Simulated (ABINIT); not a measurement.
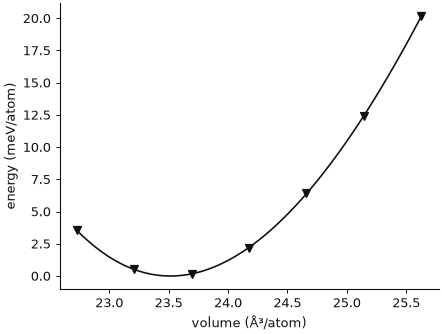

Caption: Energy against volume for Mg₃Te, space group I4/mmm (No. 139).

A third-order Birch–Murnaghan fit gives V0 = 23.52 Å³/atom, B0 = 40.3 GPa and B′ = 4.9. The energy is 3.55 meV/atom at volume 22.73 Å³/atom and 20.15 meV/atom at 25.63 Å³/atom; the lowest computed point is at volume 23.69 Å³/atom (0.15 meV/atom), and no other minimum shows.

Calculation (ABINIT 10.8.3): plane-wave DFT, no spin polarisation; energies at scaled volumes of the given cell, shape and fractions fixed, counted from the fit's minimum, third-order Birch-Murnaghan fit. Level: PBEsol.

```tsv
setting	value
k mesh	9×9×9
occupations	Fermi–Dirac
smearing width	0.05 eV
potentials	JTH PAW PBE v2.0
wave cutoff	517 eV
program settings	ecut fine grid 1034.03 eV
```

Cell as given: a = 6.088 Å, b = 6.088 Å, c = 6.088 Å, α = 138.85°, β = 138.85°, γ = 59.60°; 4 atoms.

Keep in mind: pressures at fixed basis lie under the slope of the energies; shape and atomic fractions are frozen while scaling, which makes layered, chain and framework solids too stiff.

The PBEsol equation of state behind this (4 atoms in its input) took 3.5 min on 4 MPI ranks of AMD EPYC 9R45 (Zen 5). Command: `mpirun --bind-to none -np 4 abinit run.abi > log 2>&1`. The host was shared with other jobs, which can slow a run.
